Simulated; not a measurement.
# La vacancy in CaLa₂S₄: how the atoms around it move

A La vacancy in CaLa₂S₄, a crystal with space group I4̄2d: neutral, in a supercell of 55 atoms whose total spin moment was set to 1 μB. The atoms were relaxed with PBEsol.

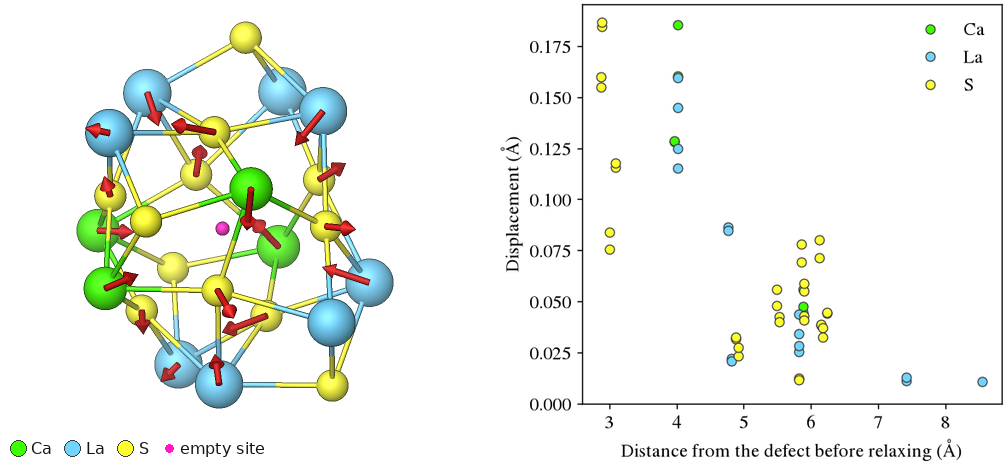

Left: the surroundings of the defect before relaxing, with arrows 8 times as long as the displacements. Right: how far each atom moves.

The nearest neighbours of the empty site are eight S. Their distance from it grows from 2.97 to 3.06 Å on average. The largest displacement is 0.19 Å; beyond 6.0 Å, half the shortest distance between a defect and its periodic image, no atom moves by more than 0.08 Å.

Run time: 6 min on 4 threads of Arm Neoverse V1, shared host (relaxation of atoms, PBEsol, spin-polarised, Ca8La15S32, 55 atoms, k-mesh 1×1×1, cutoff 420 eV).
